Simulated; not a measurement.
# Cr on the Ca site in CaO: how the atoms around it move

Cr on the Ca site in CaO, a crystal with space group Fm3̄m: charge state +2, in a supercell of 54 atoms whose total spin moment was set to 2 μB. The atoms were relaxed with r²SCAN.

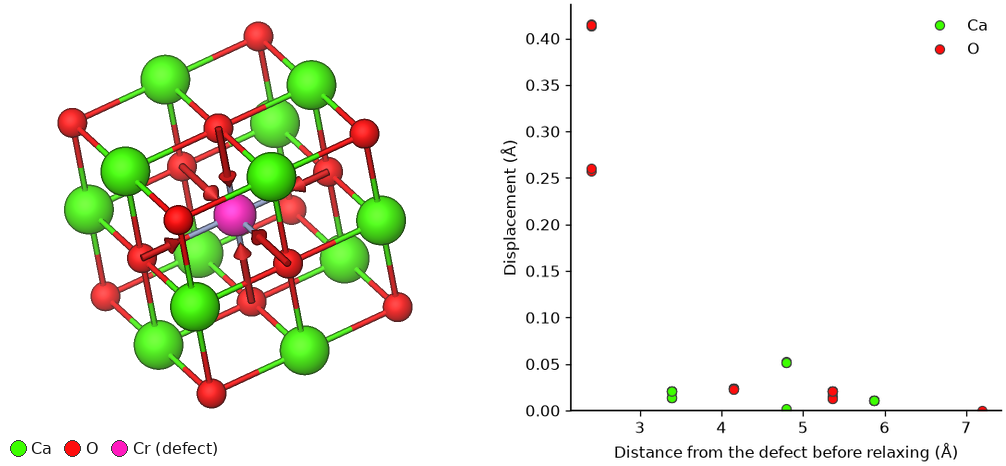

Left: the surroundings of the defect before relaxing, with arrows 4 times as long as the displacements. Right: how far each other atom moves.

The nearest neighbours of the Cr atom are six O. Their distance from it shrinks from 2.40 to 2.04 Å on average. They don't all do so alike: afterwards they lie between 1.98 and 2.14 Å away. The largest displacement of another atom is 0.42 Å; beyond 5.1 Å, half the shortest distance between a defect and its periodic image, no atom moves by more than 0.03 Å.

The run (relaxation of atoms, r2SCAN, spin-polarised, Ca26CrO27, 54 atoms, charge +2, k-mesh 1×1×1, cutoff 500 eV) took 4.1 min on 8 threads of Arm Neoverse V2, shared host.
